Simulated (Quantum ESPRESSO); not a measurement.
**Geometry relaxation of Pb (part 1 of 4)**

- system: Pb (P-1, 2 atoms in the cell)
- method: Kohn-Sham DFT of a periodic cell, PBEsol, GBRV 1.5 PBEsol, no spin polarisation (Quantum ESPRESSO 7.5)

The structure derives from a Materials Project entry.

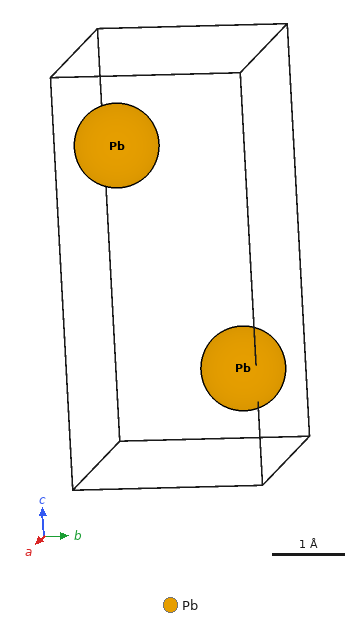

*The structure as given in the input (ball-and-stick view of the reduced cell, seen slightly off an axis). An atom can appear more than once, as a periodic image.*

**The input**
```
&CONTROL
  calculation = 'relax'
  prefix = 'pwscf'
  outdir = './tmp'
  pseudo_dir = './pseudo'
  tprnfor = .true.
  tstress = .true.
  disk_io = 'low'
  nstep = 40
  forc_conv_thr = 0.0004
  etot_conv_thr = 1d-05
/
&SYSTEM
  ibrav = 0
  A = 3.53704995
  nat = 2
  ntyp = 1
  ecutwfc = 45
  ecutrho = 360
  nbnd = 21
  occupations = 'smearing'
  smearing = 'fd'
  degauss = 0.00367493
/
&ELECTRONS
  conv_thr = 4d-10
  electron_maxstep = 120
  mixing_beta = 0.5
/
&IONS
  ion_dynamics = 'bfgs'
/
ATOMIC_SPECIES
Pb   207.2000 pb_pbesol_v1.uspp.F.UPF
CELL_PARAMETERS alat
   0.8640279488   -0.5034438454    0.0000000000
   0.8541308878    0.4862622570    0.0000000000
  -0.5980867297    0.0059808673    1.7232510011
ATOMIC_POSITIONS alat
Pb     1.1265760260   -0.0112657602    1.2515837608
Pb    -0.0065039192    0.0000650392    0.4716672404
K_POINTS automatic
5 5 3 0 0 0
```

Run as:
```bash
OMP_NUM_THREADS=1 mpirun -n 2 pw.x -nk 2 -in pw.in > pw.out
```

**What the program printed**
```
This program is part of the open-source Quantum ESPRESSO suite
     for quantum simulation of materials; please cite
         "P. Giannozzi et al., J. Phys.:Condens. Matter 21 395502 (2009);
         "P. Giannozzi et al., J. Phys.:Condens. Matter 29 465901 (2017);
         "P. Giannozzi et al., J. Chem. Phys. 152 154105 (2020);
          URL
     in publications or presentations arising from this work. More details at

     Message from routine setup:
     using ibrav=0 with symmetry is DISCOURAGED, use correct ibrav instead

     K-points division:     npool     =       2
     Subspace diagonalization in iterative solution of the eigenvalue problem:
     a serial algorithm will be used

     G-vector sticks info
     --------------------
     sticks:   dense  smooth     PW     G-vecs:    dense   smooth      PW
     Sum        1085     545    163                50451    17833    3091

     Using Slab Decomposition

     bravais-lattice index     =            0
     lattice parameter (alat)  =       6.6841  a.u.
     unit-cell volume          =     437.4867 (a.u.)^3
     number of atoms/cell      =            2
     number of atomic types    =            1
     number of electrons       =        28.00
     number of Kohn-Sham states=           21
     kinetic-energy cutoff     =      45.0000  Ry
     charge density cutoff     =     360.0000  Ry
     scf convergence threshold =      4.0E-10
     mixing beta               =       0.5000
     number of iterations used =            8  plain     mixing
     energy convergence thresh.=      1.0E-05
     force convergence thresh. =      4.0E-04
     Exchange-correlation= SLA  PW   PSX  PSC
                           (   1   4  10   8   0   0   0)
     nstep                     =           40

     celldm(1)=   6.684056  celldm(2)=   0.000000  celldm(3)=   0.000000
     celldm(4)=   0.000000  celldm(5)=   0.000000  celldm(6)=   0.000000

     crystal axes: (cart. coord. in units of alat)
               a(1) = (   0.864028  -0.503444   0.000000 )
               a(2) = (   0.854131   0.486262   0.000000 )
               a(3) = (  -0.598087   0.005981   1.723251 )

     reciprocal axes: (cart. coord. in units 2 pi/alat)
               b(1) = (  0.571972 -1.004681  0.202000 )
               b(2) = (  0.592182  1.016323  0.202000 )
               b(3) = ( -0.000000  0.000000  0.580299 )

     PseudoPot. # 1 for Pb read from file:
     pb_pbesol_v1.uspp.F.UPF
     Pseudo is Ultrasoft + core correction, Zval = 14.0
     Generated by new atomic code, or converted to UPF format
     Using radial grid of  899 points,  6 beta functions with:
                l(1) =   0
                l(2) =   0
                l(3) =   1
                l(4) =   1
                l(5) =   2
                l(6) =   2
     Q(r) pseudized with  6 coefficients,  rinner =    1.000   1.000   1.000
                                                       1.000   1.000

     atomic species   valence    mass     pseudopotential
     Pb               14.00   207.20000     Pb( 1.00)

      2 Sym. Ops., with inversion, found

   Cartesian axes

     site n.     atom                  positions (alat units)
         1        Pb     tau(   1) = (   1.1265760  -0.0112658   1.2515838  )
         2        Pb     tau(   2) = (  -0.0065039   0.0000650   0.4716672  )

     number of k points=    38  Fermi-Dirac smearing, width (Ry)=  0.0037
                       cart. coord. in units 2pi/alat
        k(    1) = (   0.0000000   0.0000000   0.0000000), wk =   0.0266667
        k(    2) = (   0.0000000   0.0000000   0.1934328), wk =   0.0533333
        k(    3) = (   0.1184363   0.2032646   0.0404001), wk =   0.0533333
        k(    4) = (   0.1184363   0.2032646   0.2338329), wk =   0.0533333
        k(    5) = (   0.1184363   0.2032646  -0.1530328), wk =   0.0533333
        k(    6) = (   0.2368726   0.4065291   0.0808002), wk =   0.0533333
        k(    7) = (   0.2368726   0.4065291   0.2742330), wk =   0.0533333
        k(    8) = (   0.2368726   0.4065291  -0.1126327), wk =   0.0533333
        k(    9) = (   0.1143943  -0.2009362   0.0404001), wk =   0.0533333
        k(   10) = (   0.1143943  -0.2009362   0.2338329), wk =   0.0533333
        k(   11) = (   0.1143943  -0.2009362  -0.1530328), wk =   0.0533333
        k(   12) = (   0.2328306   0.0023283   0.0808002), wk =   0.0533333
        k(   13) = (   0.2328306   0.0023283   0.2742330), wk =   0.0533333
        k(   14) = (   0.2328306   0.0023283  -0.1126327), wk =   0.0533333
        k(   15) = (   0.3512669   0.2055929   0.1212003), wk =   0.0533333
        k(   16) = (   0.3512669   0.2055929   0.3146331), wk =   0.0533333
        k(   17) = (   0.3512669   0.2055929  -0.0722326), wk =   0.0533333
        k(   18) = (  -0.1224783  -0.6074654  -0.0404001), wk =   0.0533333
        k(   19) = (  -0.1224783  -0.6074654   0.1530328), wk =   0.0533333
        k(   20) = (  -0.1224783  -0.6074654  -0.2338329), wk =   0.0533333
        k(   21) = (  -0.0040420  -0.4042008  -0.0000000), wk =   0.0533333
        k(   22) = (  -0.0040420  -0.4042008   0.1934328), wk =   0.0533333
        k(   23) = (  -0.0040420  -0.4042008  -0.1934328), wk =   0.0533333
        k(   24) = (   0.2287886  -0.4018725   0.0808002), wk =   0.0533333
        k(   25) = (   0.2287886  -0.4018725   0.2742330), wk =   0.0533333
        k(   26) = (   0.2287886  -0.4018725  -0.1126327), wk =   0.0533333
        k(   27) = (   0.3472249  -0.1986079   0.1212003), wk =   0.0533333
        k(   28) = (   0.3472249  -0.1986079   0.3146331), wk =   0.0533333
        k(   29) = (   0.3472249  -0.1986079  -0.0722326), wk =   0.0533333
        k(   30) = (   0.4656613   0.0046566   0.1616004), wk =   0.0533333
        k(   31) = (   0.4656613   0.0046566   0.3550332), wk =   0.0533333
        k(   32) = (   0.4656613   0.0046566  -0.0318325), wk =   0.0533333
        k(   33) = (  -0.0080840  -0.8084016  -0.0000000), wk =   0.0533333
        k(   34) = (  -0.0080840  -0.8084016   0.1934328), wk =   0.0533333
        k(   35) = (  -0.0080840  -0.8084016  -0.1934328), wk =   0.0533333
        k(   36) = (   0.1103523  -0.6051371   0.0404001), wk =   0.0533333
        k(   37) = (   0.1103523  -0.6051371   0.2338329), wk =   0.0533333
        k(   38) = (   0.1103523  -0.6051371  -0.1530328), wk =   0.0533333

     Dense  grid:    50451 G-vectors     FFT dimensions: (  45,  40,  75)

     Smooth grid:    17833 G-vectors     FFT dimensions: (  30,  30,  54)

     Check: negative core charge=   -0.000002

     Initial potential from superposition of free atoms

     starting charge      27.9958, renormalised to      28.0000

     negative rho (up, down):  3.140E-02 0.000E+00
     Starting wfcs are   18 randomized atomic wfcs +    3 random wfcs

     Self-consistent Calculation

     iteration #  1     ecut=    45.00 Ry     beta= 0.50
     Davidson diagonalization with overlap
     ethr =  1.00E-02,  avg # of iterations =  4.6

     Threshold (ethr) on eigenvalues was too large:
     Diagonalizing with lowered threshold

     Davidson diagonalization with overlap
     c_bands:  2 eigenvalues not converged
     ethr =  2.39E-05,  avg # of iterations =  5.9

     negative rho (up, down):  3.146E-02 0.000E+00

     total energy              =    -327.76162547 Ry
     estimated scf accuracy    <       0.00684861 Ry

     iteration #  2     ecut=    45.00 Ry     beta= 0.50
     Davidson diagonalization with overlap
     ethr =  2.45E-05,  avg # of iterations =  2.1

     negative rho (up, down):  3.165E-02 0.000E+00

     total energy              =    -327.76258784 Ry
     estimated scf accuracy    <       0.00105133 Ry

     iteration #  3     ecut=    45.00 Ry     beta= 0.50
     Davidson diagonalization with overlap
     ethr =  3.75E-06,  avg # of iterations =  2.7

     negative rho (up, down):  3.182E-02 0.000E+00

     total energy              =    -327.76279271 Ry
     estimated scf accuracy    <       0.00029668 Ry

     iteration #  4     ecut=    45.00 Ry     beta= 0.50
     Davidson diagonalization with overlap
     c_bands:  2 eigenvalues not converged
     c_bands:  1 eigenvalues not converged
     ethr =  1.06E-06,  avg # of iterations =  7.0

     negative rho (up, down):  3.202E-02 0.000E+00

     total energy              =    -327.76285862 Ry
     estimated scf accuracy    <       0.00001890 Ry

     iteration #  5     ecut=    45.00 Ry     beta= 0.50
     Davidson diagonalization with overlap
     c_bands:  3 eigenvalues not converged
     c_bands:  3 eigenvalues not converged
     ethr =  6.75E-08,  avg # of iterations = 10.4

     negative rho (up, down):  3.215E-02 0.000E+00

     total energy              =    -327.76287966 Ry
     estimated scf accuracy    <       0.00000072 Ry

     iteration #  6     ecut=    45.00 Ry     beta= 0.50
     Davidson diagonalization with overlap
     ethr =  2.56E-09,  avg # of iterations =  7.5

     negative rho (up, down):  3.219E-02 0.000E+00

     total energy              =    -327.76288000 Ry
     estimated scf accuracy    <       0.00000003 Ry

     iteration #  7     ecut=    45.00 Ry     beta= 0.50
     Davidson diagonalization with overlap
     ethr =  1.13E-10,  avg # of iterations =  5.0

     negative rho (up, down):  3.218E-02 0.000E+00

     total energy              =    -327.76288002 Ry
     estimated scf accuracy    <          2.4E-09 Ry

     iteration #  8     ecut=    45.00 Ry     beta= 0.50
     Davidson diagonalization with overlap
     c_bands:  1 eigenvalues not converged
     ethr =  8.56E-12,  avg # of iterations =  4.4

     negative rho (up, down):  3.218E-02 0.000E+00

     total energy              =    -327.76288003 Ry
     estimated scf accuracy    <          5.0E-10 Ry

     iteration #  9     ecut=    45.00 Ry     beta= 0.50
     Davidson diagonalization with overlap
     ethr =  1.80E-12,  avg # of iterations =  3.5

     negative rho (up, down):  3.218E-02 0.000E+00

     End of self-consistent calculation

          k = 0.0000 0.0000 0.0000 (  2201 PWs)   bands (ev):

    -6.9838  -6.8768  -6.8744  -6.8510  -6.8497  -6.8410  -6.7268  -6.7201
    -6.6880  -6.6717  -1.4028   1.6806   6.0806  16.2772  16.3728  16.5100
    16.6413  16.7869  17.8634  17.8863  19.3454

          k = 0.0000 0.0000 0.1934 (  2216 PWs)   bands (ev):

    -7.0023  -6.8832  -6.8741  -6.8575  -6.8464  -6.8161  -6.7667  -6.7565
    -6.6414  -6.6262  -1.0269   0.5999   8.2344  12.5364  15.6696  15.9286
    17.3833  17.6631  17.8796  17.8847  19.2322

          k = 0.1184 0.2033 0.0404 (  2220 PWs)   bands (ev):

    -6.9531  -6.8934  -6.8742  -6.8069  -6.8056  -6.7911  -6.7299  -6.7273
    -6.6924  -6.6789  -0.6999   2.1807   6.9209  11.7113  13.2435  14.5677
    15.6650  16.5228  17.8415  17.8813  17.9669

          k = 0.1184 0.2033 0.2338 (  2233 PWs)   bands (ev):

    -6.9789  -6.8819  -6.8704  -6.8300  -6.8053  -6.7912  -6.7555  -6.7407
    -6.6492  -6.6385  -0.2023   0.9699   9.5884  11.1842  12.5447  14.0892
    14.2212  16.2004  17.7244  17.9032  17.9257

          k = 0.1184 0.2033-0.1530 (  2222 PWs)   bands (ev):

    -6.9864  -6.8658  -6.8468  -6.8360  -6.8007  -6.7857  -6.7517  -6.7470
    -6.6941  -6.6323  -0.4726   1.5000   8.2111  11.7798  13.0482  13.9806
    14.2374  16.7523  17.4561  17.8927  17.9035

          k = 0.2369 0.4065 0.0808 (  2228 PWs)   bands (ev):

    -6.9760  -6.9367  -6.9128  -6.8799  -6.8015  -6.7017  -6.6977  -6.6320
    -6.6135  -6.5884   1.2256   3.3730   7.2297   8.1773  10.0871  13.1127
    14.1453  14.5388  16.3064  17.3011  17.9024

          k = 0.2369 0.4065 0.2742 (  2244 PWs)   bands (ev):

    -7.0184  -6.9254  -6.8867  -6.8466  -6.8196  -6.7467  -6.6598  -6.6282
    -6.6113  -6.5932   1.8002   2.3324   7.0295   9.1859  11.5233  12.6000
    13.0432  14.9913  15.5653  16.5377  17.8819

          k = 0.2369 0.4065-0.1126 (  2238 PWs)   bands (ev):

    -7.0204  -6.9018  -6.8844  -6.8513  -6.8392  -6.7264  -6.6547  -6.6259
    -6.6214  -6.6133   1.3252   3.1007   7.6224   8.0918   9.9695  12.5110
    14.8379  15.1947  16.4573  17.8875  17.9002

          k = 0.1144-0.2009 0.0404 (  2201 PWs)   bands (ev):

    -6.9623  -6.9122  -6.8877  -6.8136  -6.7958  -6.7763  -6.7276  -6.7185
    -6.6933  -6.6742  -0.7282   2.1543   6.8849  11.4450  13.0858  14.8927
    15.9829  16.5004  17.8720  17.8852  18.1082

          k = 0.1144-0.2009 0.2338 (  2220 PWs)   bands (ev):

    -6.9890  -6.8980  -6.8866  -6.8226  -6.8080  -6.7764  -6.7571  -6.7299
    -6.6485  -6.6345  -0.2319   0.9444   9.5313  10.9924  12.4787  13.9286
    14.5422  16.5104  17.8300  17.8674  17.9800

          k = 0.1144-0.2009-0.1530 (  2218 PWs)   bands (ev):

    -6.9991  -6.8840  -6.8537  -6.8309  -6.8095  -6.7713  -6.7445  -6.7370
    -6.6968  -6.6283  -0.4989   1.4658   8.1895  11.5515  12.8227  14.1886
    14.3040  17.0695  17.6840  17.8929  17.9137

          k = 0.2328 0.0023 0.0808 (  2216 PWs)   bands (ev):

    -6.9751  -6.8789  -6.8740  -6.8179  -6.7941  -6.7767  -6.7389  -6.7373
    -6.7224  -6.6405  -0.6656   1.9737   7.2345  11.9074  12.5914  14.3421
    15.7954  16.5517  17.7459  17.8910  17.9159

          k = 0.2328 0.0023 0.2742 (  2221 PWs)   bands (ev):

    -6.9914  -6.8867  -6.8571  -6.8350  -6.8035  -6.7806  -6.7718  -6.7389
    -6.6636  -6.6164  -0.1260   0.8034  10.3353  10.8080  12.0648  13.5716
    14.1801  16.8706  17.6167  17.8897  17.9089

          k = 0.2328 0.0023-0.1126 (  2221 PWs)   bands (ev):

    -6.9551  -6.9033  -6.8910  -6.8174  -6.8051  -6.7811  -6.7404  -6.7260
    -6.6739  -6.6607  -0.6010   1.7766   7.5878  11.2942  13.7615  14.8006
    15.1024  15.7688  17.8396  17.8901  17.9750

          k = 0.3513 0.2056 0.1212 (  2233 PWs)   bands (ev):

    -6.9424  -6.9078  -6.8748  -6.8342  -6.7966  -6.7679  -6.7301  -6.6759
    -6.6609  -6.5955   0.7368   2.7806   8.6596   9.0736  10.0728  11.8166
    13.0243  15.3999  17.3880  17.8959  17.8980

          k = 0.3513 0.2056 0.3146 (  2237 PWs)   bands (ev):

    -6.9735  -6.8805  -6.8669  -6.8272  -6.8183  -6.7907  -6.7101  -6.6776
    -6.6305  -6.6061   1.1975   1.9381   8.6116  10.0751  11.1913  11.9336
    12.6466  13.5818  16.7880  17.8694  17.9195

          k = 0.3513 0.2056-0.0722 (  2235 PWs)   bands (ev):

    -6.9403  -6.9050  -6.8764  -6.8290  -6.7942  -6.7659  -6.7349  -6.6795
    -6.6671  -6.5959   0.6352   3.0570   8.2761   9.0651   9.9652  11.9510
    12.7901  15.9273  17.7958  17.8958  17.8995

          k =-0.1225-0.6075-0.0404 (  2228 PWs)   bands (ev):

    -6.9558  -6.9017  -6.8781  -6.8307  -6.8150  -6.7243  -6.6962  -6.6716
    -6.6429  -6.5732   2.2506   3.5585   7.0678   8.2480  10.0717  10.5383
    11.4146  14.1499  17.0673  17.8957  17.8978

          k =-0.1225-0.6075 0.1530 (  2230 PWs)   bands (ev):

    -6.9683  -6.9050  -6.8600  -6.8416  -6.8122  -6.7223  -6.6669  -6.6628
    -6.6559  -6.5931   2.5974   3.0337   7.4271   7.9615   9.3202  11.5155
    12.4050  13.8486  16.5859  17.5657  17.8971

          k =-0.1225-0.6075-0.2338 (  2231 PWs)   bands (ev):

    -6.9654  -6.9078  -6.8475  -6.8375  -6.8202  -6.7312  -6.6846  -6.6671
    -6.6481  -6.5797   2.3439   3.3971   7.0372   8.4687   9.6445  10.5963
    11.9520  14.6436  16.1564  17.8860  17.8980

          k =-0.0040-0.4042-0.0000 (  2233 PWs)   bands (ev):

    -6.9417  -6.8939  -6.8859  -6.8151  -6.8095  -6.7580  -6.7434  -6.6861
    -6.6685  -6.5941   0.5529   3.1914   7.9560   9.4235   9.6329  12.1585
    12.3372  16.7008  17.8881  17.8968  18.2309

          k =-0.0040-0.4042 0.1934 (  2232 PWs)   bands (ev):

    -6.9653  -6.8853  -6.8774  -6.8339  -6.8110  -6.7750  -6.7178  -6.6697
    -6.6569  -6.5984   0.9297   2.2792   8.6468   9.6716  10.5625  11.9710
    12.9928  14.2138  16.6165  17.8970  17.8976

          k =-0.0040-0.4042-0.1934 (  2234 PWs)   bands (ev):

    -6.9665  -6.8855  -6.8758  -6.8290  -6.8142  -6.7739  -6.7200  -6.6695
    -6.6572  -6.5989   0.9370   2.2643   8.7065   9.6637  10.4933  11.8920
    13.1059  14.2122  16.8055  17.8971  17.8976

          k = 0.2288-0.4019 0.0808 (  2229 PWs)   bands (ev):

    -6.9872  -6.9445  -6.9239  -6.8803  -6.7925  -6.6985  -6.6954  -6.6353
    -6.6178  -6.5896   1.0995   3.2540   7.1355   8.0498  10.0118  13.5149
    14.3884  14.5485  16.6086  17.6384  17.9004

          k = 0.2288-0.4019 0.2742 (  2231 PWs)   bands (ev):

    -7.0309  -6.9270  -6.9024  -6.8387  -6.8157  -6.7480  -6.6564  -6.6325
    -6.6138  -6.5947   1.6687   2.2159   6.9348   9.0781  11.3937  12.9797
    13.0153  15.3965  15.4945  16.8589  17.8934

          k = 0.2288-0.4019-0.1126 (  2224 PWs)   bands (ev):

    -7.0345  -6.9115  -6.8853  -6.8485  -6.8353  -6.7262  -6.6541  -6.6301
    -6.6229  -6.6147   1.2095   2.9543   7.5254   7.9982   9.8960  12.9096
    14.7874  15.6021  16.7118  17.8480  17.8974

          k = 0.3472-0.1986 0.1212 (  2229 PWs)   bands (ev):

    -6.9425  -6.8997  -6.8790  -6.8403  -6.7941  -6.7677  -6.7297  -6.6814
    -6.6649  -6.6024   0.6515   2.7090   8.6098   9.1033  10.1905  11.8280
    12.8906  15.3462  17.3160  17.8962  17.8980

          k = 0.3472-0.1986 0.3146 (  2245 PWs)   bands (ev):

    -6.9722  -6.8826  -6.8634  -6.8256  -6.8184  -6.7919  -6.7129  -6.6829
    -6.6330  -6.6140   1.1167   1.8552   8.6964  10.1165  11.1038  11.9760
    12.5661  13.5246  16.8374  17.8224  17.9068

          k = 0.3472-0.1986-0.0722 (  2225 PWs)   bands (ev):

    -6.9427  -6.8993  -6.8753  -6.8296  -6.7964  -6.7634  -6.7386  -6.6823
    -6.6718  -6.6039   0.5539   2.9733   8.2230   9.2204   9.9425  11.8281
    12.8265  15.9742  17.8164  17.8958  17.9007

          k = 0.4657 0.0047 0.1616 (  2225 PWs)   bands (ev):

    -7.0258  -6.9025  -6.8818  -6.8558  -6.8454  -6.7208  -6.6486  -6.6357
    -6.6253  -6.6084   1.3853   2.7494   7.5055   8.1123  10.5535  12.6903
    14.1928  15.5744  16.5848  17.6154  17.8942

          k = 0.4657 0.0047 0.3550 (  2232 PWs)   bands (ev):

    -7.0105  -6.9356  -6.8971  -6.8360  -6.8260  -6.7471  -6.6605  -6.6314
    -6.6133  -6.5922   1.5323   2.5220   6.9303   9.1767  10.8785  12.9482
    13.5660  15.0205  15.4639  16.8694  17.8758

          k = 0.4657 0.0047-0.0318 (  2229 PWs)   bands (ev):
```

The PBEsol relaxation behind this (2 atoms in its input) took 2.6 min on 2 MPI ranks of Intel Xeon 6975P-C (Granite Rapids). The host was shared with other jobs, which can slow a run.
